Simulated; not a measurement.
# Preparing Li9S3N (Pm-3m) as a host crystal, part 3 of 3

Aim: the runs on the perfect crystal Li9S3N (Pm-3m) that a defect calculation needs first.

Plane-wave PAW DFT, LDA; relaxation of the host's cell and atoms (the session's first sound run).

So far: Set-up; Host cell relaxation; Primitive cell on a dense mesh; Self-consistent run; Defect free supercell relaxed from its symmetric sites.

### Step 6. Defect free supercell relaxed from displaced atoms

This step: plane-wave PAW DFT, LDA; relaxation of the defect-free supercell from random displacements, a test of the host's stability.

File pristine.rattled/input.yaml:

```yaml
crystal:
  lattice:
    - [10.7342814415, 5.3671407207, 0.0]
    - [-5.3671407207, 5.3671407207, 0.0]
    - [0.0, 0.0, 10.7342814415]
  atoms:
    - { symbol: Li, position: [0.0, 0.217083681, 0.3914581595] }
    - { symbol: Li, position: [0.3333333333, 0.8837503477, 0.3914581595] }
    - { symbol: Li, position: [0.6666666667, 0.5504170143, 0.3914581595] }
    - { symbol: Li, position: [0.144722454, 0.072361227, 0.1085418405] }
    - { symbol: Li, position: [0.4780557873, 0.7390278937, 0.1085418405] }
    - { symbol: Li, position: [0.8113891207, 0.4056945603, 0.1085418405] }
    - { symbol: Li, position: [0.1886108793, 0.5943054397, 0.3914581595] }
    - { symbol: Li, position: [0.5219442127, 0.2609721063, 0.3914581595] }
    - { symbol: Li, position: [0.855277546, 0.927638773, 0.3914581595] }
    - { symbol: Li, position: [0.0, 0.782916319, 0.1085418405] }
    - { symbol: Li, position: [0.3333333333, 0.4495829857, 0.1085418405] }
    - { symbol: Li, position: [0.6666666667, 0.1162496523, 0.1085418405] }
    - { symbol: Li, position: [0.0, 0.217083681, 0.1085418405] }
    - { symbol: Li, position: [0.3333333333, 0.8837503477, 0.1085418405] }
    - { symbol: Li, position: [0.6666666667, 0.5504170143, 0.1085418405] }
    - { symbol: Li, position: [0.1886108793, 0.5943054397, 0.1085418405] }
    - { symbol: Li, position: [0.5219442127, 0.2609721063, 0.1085418405] }
    - { symbol: Li, position: [0.855277546, 0.927638773, 0.1085418405] }
    - { symbol: Li, position: [0.0, 0.5, 0.25] }
    - { symbol: Li, position: [0.3333333333, 0.1666666667, 0.25] }
    - { symbol: Li, position: [0.6666666667, 0.8333333333, 0.25] }
    - { symbol: Li, position: [0.0, 0.782916319, 0.3914581595] }
    - { symbol: Li, position: [0.3333333333, 0.4495829857, 0.3914581595] }
    - { symbol: Li, position: [0.6666666667, 0.1162496523, 0.3914581595] }
    - { symbol: Li, position: [0.144722454, 0.072361227, 0.3914581595] }
    - { symbol: Li, position: [0.4780557873, 0.7390278937, 0.3914581595] }
    - { symbol: Li, position: [0.8113891207, 0.4056945603, 0.3914581595] }
    - { symbol: S, position: [0.0, 0.5, 0.0] }
    - { symbol: S, position: [0.3333333333, 0.1666666667, 0.0] }
    - { symbol: S, position: [0.6666666667, 0.8333333333, 0.0] }
    - { symbol: S, position: [0.1666666667, 0.3333333333, 0.25] }
    - { symbol: S, position: [0.5, 0.0, 0.25] }
    - { symbol: S, position: [0.8333333333, 0.6666666667, 0.25] }
    - { symbol: S, position: [0.1666666667, 0.8333333333, 0.25] }
    - { symbol: S, position: [0.5, 0.5, 0.25] }
    - { symbol: S, position: [0.8333333333, 0.1666666667, 0.25] }
    - { symbol: "N", position: [0.0, 0.0, 0.0] }
    - { symbol: "N", position: [0.3333333333, 0.6666666667, 0.0] }
    - { symbol: "N", position: [0.6666666667, 0.3333333333, 0.0] }
    - { symbol: Li, position: [0.0, 0.217083681, 0.8914581595] }
    - { symbol: Li, position: [0.3333333333, 0.8837503477, 0.8914581595] }
    - { symbol: Li, position: [0.6666666667, 0.5504170143, 0.8914581595] }
    - { symbol: Li, position: [0.144722454, 0.072361227, 0.6085418405] }
    - { symbol: Li, position: [0.4780557873, 0.7390278937, 0.6085418405] }
    - { symbol: Li, position: [0.8113891207, 0.4056945603, 0.6085418405] }
    - { symbol: Li, position: [0.1886108793, 0.5943054397, 0.8914581595] }
    - { symbol: Li, position: [0.5219442127, 0.2609721063, 0.8914581595] }
    - { symbol: Li, position: [0.855277546, 0.927638773, 0.8914581595] }
    - { symbol: Li, position: [0.0, 0.782916319, 0.6085418405] }
    - { symbol: Li, position: [0.3333333333, 0.4495829857, 0.6085418405] }
    - { symbol: Li, position: [0.6666666667, 0.1162496523, 0.6085418405] }
    - { symbol: Li, position: [0.0, 0.217083681, 0.6085418405] }
    - { symbol: Li, position: [0.3333333333, 0.8837503477, 0.6085418405] }
    - { symbol: Li, position: [0.6666666667, 0.5504170143, 0.6085418405] }
    - { symbol: Li, position: [0.1886108793, 0.5943054397, 0.6085418405] }
    - { symbol: Li, position: [0.5219442127, 0.2609721063, 0.6085418405] }
    - { symbol: Li, position: [0.855277546, 0.927638773, 0.6085418405] }
    - { symbol: Li, position: [0.0, 0.5, 0.75] }
    - { symbol: Li, position: [0.3333333333, 0.1666666667, 0.75] }
    - { symbol: Li, position: [0.6666666667, 0.8333333333, 0.75] }
    - { symbol: Li, position: [0.0, 0.782916319, 0.8914581595] }
    - { symbol: Li, position: [0.3333333333, 0.4495829857, 0.8914581595] }
    - { symbol: Li, position: [0.6666666667, 0.1162496523, 0.8914581595] }
    - { symbol: Li, position: [0.144722454, 0.072361227, 0.8914581595] }
    - { symbol: Li, position: [0.4780557873, 0.7390278937, 0.8914581595] }
    - { symbol: Li, position: [0.8113891207, 0.4056945603, 0.8914581595] }
    - { symbol: S, position: [0.0, 0.5, 0.5] }
    - { symbol: S, position: [0.3333333333, 0.1666666667, 0.5] }
    - { symbol: S, position: [0.6666666667, 0.8333333333, 0.5] }
    - { symbol: S, position: [0.1666666667, 0.3333333333, 0.75] }
    - { symbol: S, position: [0.5, 0.0, 0.75] }
    - { symbol: S, position: [0.8333333333, 0.6666666667, 0.75] }
    - { symbol: S, position: [0.1666666667, 0.8333333333, 0.75] }
    - { symbol: S, position: [0.5, 0.5, 0.75] }
    - { symbol: S, position: [0.8333333333, 0.1666666667, 0.75] }
    - { symbol: "N", position: [0.0, 0.0, 0.5] }
    - { symbol: "N", position: [0.3333333333, 0.6666666667, 0.5] }
    - { symbol: "N", position: [0.6666666667, 0.3333333333, 0.5] }
basis:
  ecutwfc: 420
  xc_grid: 2
hamiltonian:
  xc: lda
kpoints:
  mp_grid: { grid: [1, 1, 1] }
scf:
  occupations: { method: fermi_dirac, width: 0.01 }
  max_iter: 80
output:
  forces: true
relax:
  f_tol: 0.01
  max_steps: 120
  random_displacement: { amplitude: 0.08, seed: 57 }
checkpoint:
  write: "../pristine.rattled.run"
  compress: false
  write_wavefunctions: false
  write_every: 100000
```

Launch:

```
$ dft run input.yaml --threads 4 --pin off --max-ram 7536MiB --backend cpu --events-out ev --progress --plain --runs-dir out
```

Numbers of over 12 decimals in the logs are rounded to 6 here.

Log:

```text
[...]
Crystal: 78 atoms, lattice volume = 927.642 Å³
Basis set: ecut = 420 eV, 18037 PW (Γ), exchange–correlation on 162×108×144 points (8 copies of the dense FFT grid, shifted against one another)
Bands: 228, of which v1, the nominal top of the filled ones, is band 150 counted from 1 (149 counted from 0)
Symmetry: 1 space group operations
k-points: 1
[...]
SCF iter   1: F=—  HF=-28868.031353 eV  |F-HF|=—  |Δ(HF+E_count)|=         —  Δρ=7.37e-3  dr2=2.91e-1  ethr=1.77e-3  ⟨swp⟩=7.0  Hψ=1079  notcnv=0  defer=46
[...]
SCF iter   6: F=-28867.697174 eV  HF=-28867.697174 eV  |F-HF|=5.78e-7  |Δ(HF+E_count)|=   2.14e-6  Δρ=8.37e-6  dr2=9.18e-7  ethr=8.33e-10  ⟨swp⟩=4.0  Hψ=534  notcnv=0
SCF 1 converged in 6 iterations: F = -28867.697174 eV  dr2 = 9.18e-7
[...]
relax step   1: F+E_penalty+E_count = -28867.69717381 eV  Δ(F+E_penalty+E_count) = +0.000e0 eV  max|allowed force component| = 7.954e-1 eV/Å  Δτ_max = 0.0000 Å  (6 SCF iters, dr2 threshold 2.50e-6 eV, accepted)
[...]
relax step   2: F+E_penalty+E_count = -28868.64294510 eV  Δ(F+E_penalty+E_count) = -9.458e-1 eV  max|allowed force component| = 4.321e-1 eV/Å  Δτ_max = 0.0813 Å  (6 SCF iters, dr2 threshold 3.95e-5 eV, accepted)
relax step   3: F+E_penalty+E_count = -28868.88726933 eV  Δ(F+E_penalty+E_count) = -2.443e-1 eV  max|allowed force component| = 5.467e-2 eV/Å  Δτ_max = 0.0806 Å  (6 SCF iters, dr2 threshold 1.17e-5 eV, accepted)
relax step   4: F+E_penalty+E_count = -28868.89455956 eV  Δ(F+E_penalty+E_count) = -7.290e-3 eV  max|allowed force component| = 1.389e-2 eV/Å  Δτ_max = 0.0120 Å  (6 SCF iters, dr2 threshold 1.87e-7 eV, accepted)
SCF iter   1: F=—  HF=-28868.895740 eV  |F-HF|=—  |Δ(HF+E_count)|=         —  Δρ=2.37e-4  dr2=7.73e-4  ethr=1.91e-6  ⟨swp⟩=3.0  Hψ=373  notcnv=0  defer=73
[...]
SCF iter   6: F=-28868.895459 eV  HF=-28868.895459 eV  |F-HF|=2.07e-10  |Δ(HF+E_count)|=   2.08e-9  Δρ=2.20e-7  dr2=6.37e-10  ethr=6.02e-12  ⟨swp⟩=2.0  Hψ=475  notcnv=0
SCF 5 converged in 6 iterations: F = -28868.895459 eV  dr2 = 6.37e-10
relax step   5: F+E_penalty+E_count = -28868.89545922 eV  Δ(F+E_penalty+E_count) = -8.997e-4 eV  max|allowed force component| = 8.120e-3 eV/Å  Δτ_max = 0.0078 Å  (6 SCF iters, accepted)
SCF converged after 6 iterations
Free energy (F): -28868.895459 eV
[...]
Internal energy: -28868.895459 eV  (E = F + TS)
E sigma→0 (E₀):  -28868.895459 eV
Fermi energy:    5.074383 eV
[...]
--- Forces (eV/Å), atoms counted from 1 ---
  atom   1  Li     0.00226168    -0.00457396     0.00152613
  atom   2  Li     0.00222677     0.00063963     0.00140084
  atom   3  Li     0.00239608    -0.00202481     0.00191142
  atom   4  Li    -0.00141807    -0.00555747     0.00118087
  atom   5  Li     0.00009920    -0.00018429    -0.00067680
  atom   6  Li     0.00006461    -0.00411926    -0.00169954
  atom   7  Li    -0.00093585     0.00311427     0.00003206
  atom   8  Li    -0.00201251     0.00120416    -0.00240041
  atom   9  Li    -0.00051934     0.00170767     0.00088938
  atom  10  Li    -0.00151576    -0.00018717    -0.00276808
  atom  11  Li    -0.00073757     0.00437915     0.00088354
  atom  12  Li    -0.00197072     0.00176462     0.00291520
  atom  13  Li    -0.00159943     0.00226217    -0.00637544
  atom  14  Li    -0.00283325     0.00000536     0.00371433
  atom  15  Li     0.00119753     0.00214050     0.00237080
  atom  16  Li    -0.00131679    -0.00219336    -0.00044874
  atom  17  Li    -0.00222227    -0.00325359     0.00066321
  atom  18  Li     0.00176598     0.00035720     0.00438332
  atom  19  Li    -0.00212191    -0.00371482    -0.00119358
  atom  20  Li     0.00244923    -0.00057509    -0.00001527
  atom  21  Li    -0.00284238    -0.00458339    -0.00095807
  atom  22  Li     0.00113871    -0.00154497    -0.00362742
  atom  23  Li     0.00341771    -0.00179475     0.00195609
  atom  24  Li     0.00347527    -0.00322086    -0.00350075
  atom  25  Li    -0.00159225     0.00008600     0.00253555
  atom  26  Li    -0.00030646     0.00272625    -0.00295049
  atom  27  Li    -0.00151681     0.00035065     0.00062566
  atom  28  S      0.00811953    -0.00124113    -0.00239668
  atom  29  S     -0.00015645     0.00344627     0.00405470
  atom  30  S     -0.00014193    -0.00004570    -0.00146334
  atom  31  S      0.00131003     0.00436248    -0.00072683
  atom  32  S     -0.00271163     0.00032804    -0.00177676
  atom  33  S     -0.00609802     0.00204839     0.00203478
  atom  34  S      0.00530319     0.00447516     0.00083720
  atom  35  S      0.00016746    -0.00197935    -0.00024337
  atom  36  S      0.00156844     0.00100855     0.00133113
  atom  37  N     -0.00289191     0.00390811    -0.00019256
  atom  38  N      0.00426757    -0.00017461     0.00036984
  atom  39  N     -0.00115944    -0.00172332    -0.00088969
  atom  40  Li     0.00172056    -0.00363987    -0.00193142
[...]
atom  67  S      0.00119352     0.00344850     0.00239600
  atom  68  S     -0.00108205     0.00041434    -0.00466787
  atom  69  S      0.00414021    -0.00081129     0.00283552
  atom  70  S     -0.00457507    -0.00010273     0.00236844
  atom  71  S      0.00404128     0.00059761     0.00253262
  atom  72  S     -0.00655578     0.00434159    -0.00204827
  atom  73  S      0.00187292    -0.00470816     0.00050389
  atom  74  S     -0.00034824     0.00182732     0.00092227
  atom  75  S      0.00450541    -0.00253536     0.00239940
  atom  76  N     -0.00105097     0.00041012     0.00166326
  atom  77  N     -0.00090597    -0.00144533    -0.00159778
  atom  78  N     -0.00103203     0.00292321     0.00103950
  max |Σ_I F_I| component: 7.10e-6 eV/Å
--- Relaxed structure (5 steps of the walk, 5 accepted, 0 SCFs on fresh bases) ---
  F+E_penalty+E_count = -28868.89545922 eV   max|allowed force component| = 8.120e-3 eV/Å
  atoms:
    - { symbol: Li, position: [-0.000306, 0.217798, 0.393743] }
    - { symbol: Li, position: [0.332976, 0.884177, 0.393428] }
    - { symbol: Li, position: [0.666322, 0.550951, 0.393470] }
    - { symbol: Li, position: [0.144045, 0.072081, 0.109937] }
    - { symbol: Li, position: [0.477082, 0.738284, 0.110498] }
    - { symbol: Li, position: [0.810422, 0.405301, 0.110556] }
    - { symbol: Li, position: [0.188898, 0.594278, 0.391561] }
    - { symbol: Li, position: [0.522284, 0.260919, 0.391551] }
    - { symbol: Li, position: [0.855737, 0.927729, 0.391366] }
    - { symbol: Li, position: [-0.000211, 0.782295, 0.108592] }
    - { symbol: Li, position: [0.332924, 0.448322, 0.107914] }
    - { symbol: Li, position: [0.666445, 0.115151, 0.107903] }
    - { symbol: Li, position: [-0.000389, 0.217218, 0.108700] }
    - { symbol: Li, position: [0.333205, 0.884415, 0.107910] }
    - { symbol: Li, position: [0.666253, 0.551011, 0.108004] }
    - { symbol: Li, position: [0.189123, 0.594600, 0.110438] }
    - { symbol: Li, position: [0.522456, 0.261034, 0.110391] }
    - { symbol: Li, position: [0.855437, 0.927544, 0.109809] }
    - { symbol: Li, position: [2.8251061062078975e-5, 0.500212, 0.250932] }
    - { symbol: Li, position: [0.333110, 0.166645, 0.250892] }
    - { symbol: Li, position: [0.666781, 0.833702, 0.251005] }
    - { symbol: Li, position: [-0.000280, 0.781929, 0.393888] }
    - { symbol: Li, position: [0.332980, 0.448703, 0.393481] }
    - { symbol: Li, position: [0.666393, 0.115444, 0.393704] }
    - { symbol: Li, position: [0.143725, 0.071774, 0.391271] }
    - { symbol: Li, position: [0.477125, 0.738370, 0.391529] }
    - { symbol: Li, position: [0.810469, 0.405141, 0.391358] }
    - { symbol: S, position: [-0.000316, 0.499856, 0.001187] }
    - { symbol: S, position: [0.333010, 0.166374, 0.000648] }
    - { symbol: S, position: [0.666377, 0.833126, 0.000700] }
    - { symbol: S, position: [0.166334, 0.333034, 0.250888] }
    - { symbol: S, position: [0.499767, -0.000296, 0.250873] }
    - { symbol: S, position: [0.833068, 0.666453, 0.250873] }
    - { symbol: S, position: [0.166320, 0.833133, 0.250875] }
    - { symbol: S, position: [0.499618, 0.499612, 0.250837] }
    - { symbol: S, position: [0.832903, 0.166207, 0.250874] }
    - { symbol: N, position: [-0.000290, -0.000257, 0.000856] }
    - { symbol: N, position: [0.332991, 0.666420, 0.000857] }
    - { symbol: N, position: [0.666420, 0.333161, 0.000893] }
    - { symbol: Li, position: [-0.000235, 0.218014, 0.894091] }
    - { symbol: Li, position: [0.332812, 0.884109, 0.893388] }
    - { symbol: Li, position: [0.666586, 0.550980, 0.893484] }
    - { symbol: Li, position: [0.143906, 0.071925, 0.610158] }
    - { symbol: Li, position: [0.477021, 0.738508, 0.610385] }
    - { symbol: Li, position: [0.810510, 0.405064, 0.610267] }
    - { symbol: Li, position: [0.188858, 0.594076, 0.891562] }
    - { symbol: Li, position: [0.522243, 0.261260, 0.891548] }
    - { symbol: Li, position: [0.855874, 0.927892, 0.890939] }
    - { symbol: Li, position: [-0.000265, 0.782061, 0.608347] }
    - { symbol: Li, position: [0.333013, 0.448427, 0.608037] }
    - { symbol: Li, position: [0.666310, 0.115111, 0.608175] }
    - { symbol: Li, position: [-0.000241, 0.217504, 0.608366] }
    - { symbol: Li, position: [0.332999, 0.884298, 0.607950] }
    - { symbol: Li, position: [0.666543, 0.550999, 0.608028] }
    - { symbol: Li, position: [0.189014, 0.594403, 0.610434] }
    - { symbol: Li, position: [0.522421, 0.261408, 0.610387] }
    - { symbol: Li, position: [0.855581, 0.927761, 0.610231] }
    - { symbol: Li, position: [-0.000165, 0.499949, 0.750977] }
    - { symbol: Li, position: [0.332978, 0.166326, 0.750915] }
    - { symbol: Li, position: [0.666226, 0.832866, 0.751009] }
    - { symbol: Li, position: [-0.000331, 0.781604, 0.894150] }
    - { symbol: Li, position: [0.333143, 0.448789, 0.893392] }
    - { symbol: Li, position: [0.666321, 0.115493, 0.893426] }
    - { symbol: Li, position: [0.143517, 0.071593, 0.891023] }
    - { symbol: Li, position: [0.477086, 0.738627, 0.891638] }
    - { symbol: Li, position: [0.810582, 0.405008, 0.891654] }
    - { symbol: S, position: [-0.000309, 0.499729, 0.500818] }
    - { symbol: S, position: [0.333053, 0.166430, 0.500913] }
    - { symbol: S, position: [0.666353, 0.833148, 0.500830] }
    - { symbol: S, position: [0.166422, 0.333083, 0.750868] }
    - { symbol: S, position: [0.499567, -0.000132, 0.750816] }
    - { symbol: S, position: [0.833190, 0.666230, 0.750923] }
    - { symbol: S, position: [0.166305, 0.833034, 0.750871] }
    - { symbol: S, position: [0.499806, 0.499957, 0.750837] }
    - { symbol: S, position: [0.833068, 0.166570, 0.750869] }
    - { symbol: N, position: [-0.000267, -0.000201, 0.500887] }
    - { symbol: N, position: [0.333009, 0.666398, 0.500880] }
    - { symbol: N, position: [0.666393, 0.333102, 0.500850] }
```

Wall time 8 s (4 threads of Intel Xeon 6975P-C (Granite Rapids), shared host); peak memory 0.94 GiB.

Relaxation path:

| step | energy less that of the first step (eV) | largest force component (eV/Å) |
| --- | --- | --- |
| 1 | 0.0000 | 0.7954 |
| 2 | -0.9458 | 0.4321 |
| 3 | -1.1901 | 0.0547 |
| 4 | -1.1974 | 0.0139 |
| 5 | -1.1983 | 0.0081 |

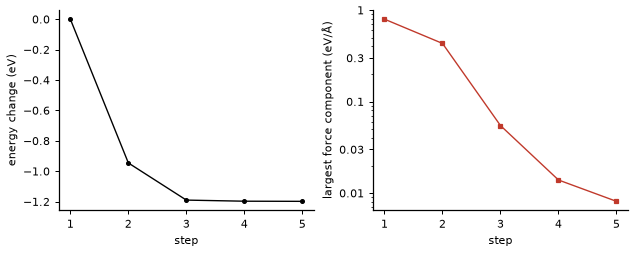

Energy and largest force along the relaxation.

The atoms that moved most (Å, from the sites as typed, ahead of the random displacement, the mean shift of all atoms taken out):

| atom | dx | dy | dz | length |
| --- | --- | --- | --- | --- |
| Li61 | 0.005 | -0.006 | 0.019 | 0.021 |
| Li40 | -0.006 | 0.006 | 0.019 | 0.021 |
| Li48 | 0.007 | 0.007 | -0.015 | 0.018 |
| Li11 | 0.004 | -0.006 | -0.016 | 0.018 |
| Li12 | 0.005 | -0.004 | -0.016 | 0.018 |
| Li22 | 0.004 | -0.004 | 0.017 | 0.018 |
| Li64 | -0.007 | -0.008 | -0.014 | 0.018 |
| Li14 | -0.003 | 0.006 | -0.016 | 0.017 |

The relaxation ends 15 meV an atom lower than the displaced start, with a largest force component of 0.0081 eV/Å.

### Step 7. Outcome

| Item | Value |
| --- | --- |
| primitive cell vectors, lengths | 5.367, 5.367, 5.367 Å |
| supercell relaxed in its symmetry less the displaced and relaxed one | 0.000 eV |
| energy an atom at the zone centre alone less that on the dense mesh | 0.041 eV |

In words: Step 2: The cell shrank by 4.8 % in volume. Step 5: From the first step to the last the energy fell by 0.018 eV, and the largest move was 0.014 Å (Li50 and 23 other atoms alike). Step 6: The energy fell by 1.198 eV from the randomly displaced start; against the sites as typed, Li61 ends farthest off, by 0.02 Å, once the mean shift is taken out. The displaced cell ends within 0.01 eV of the symmetric one relaxed in its symmetry, so no lower structure shows in this supercell. All at zero temperature.

[Logs are printed without paths, hosts, clocks, repeated set-up lines and the standing remarks that a program may print on its own settings, such as how far it seeks lower states.]

[Hosts, paths, dates, database ids (printed as entryN), source tags and the programs' standing remarks are cut or masked in the printed files.]

[Runs of the host that timed out are not shown.]

[For some hosts the program warned that the k-mesh of the response run may be too coarse for force constants and the static dielectric constant; such warnings are not always shown.]

[The program warned that the k-mesh of a response run behind this text may be too coarse: force constants, and the static dielectric constant and all else formed from them, are not shown converged.]
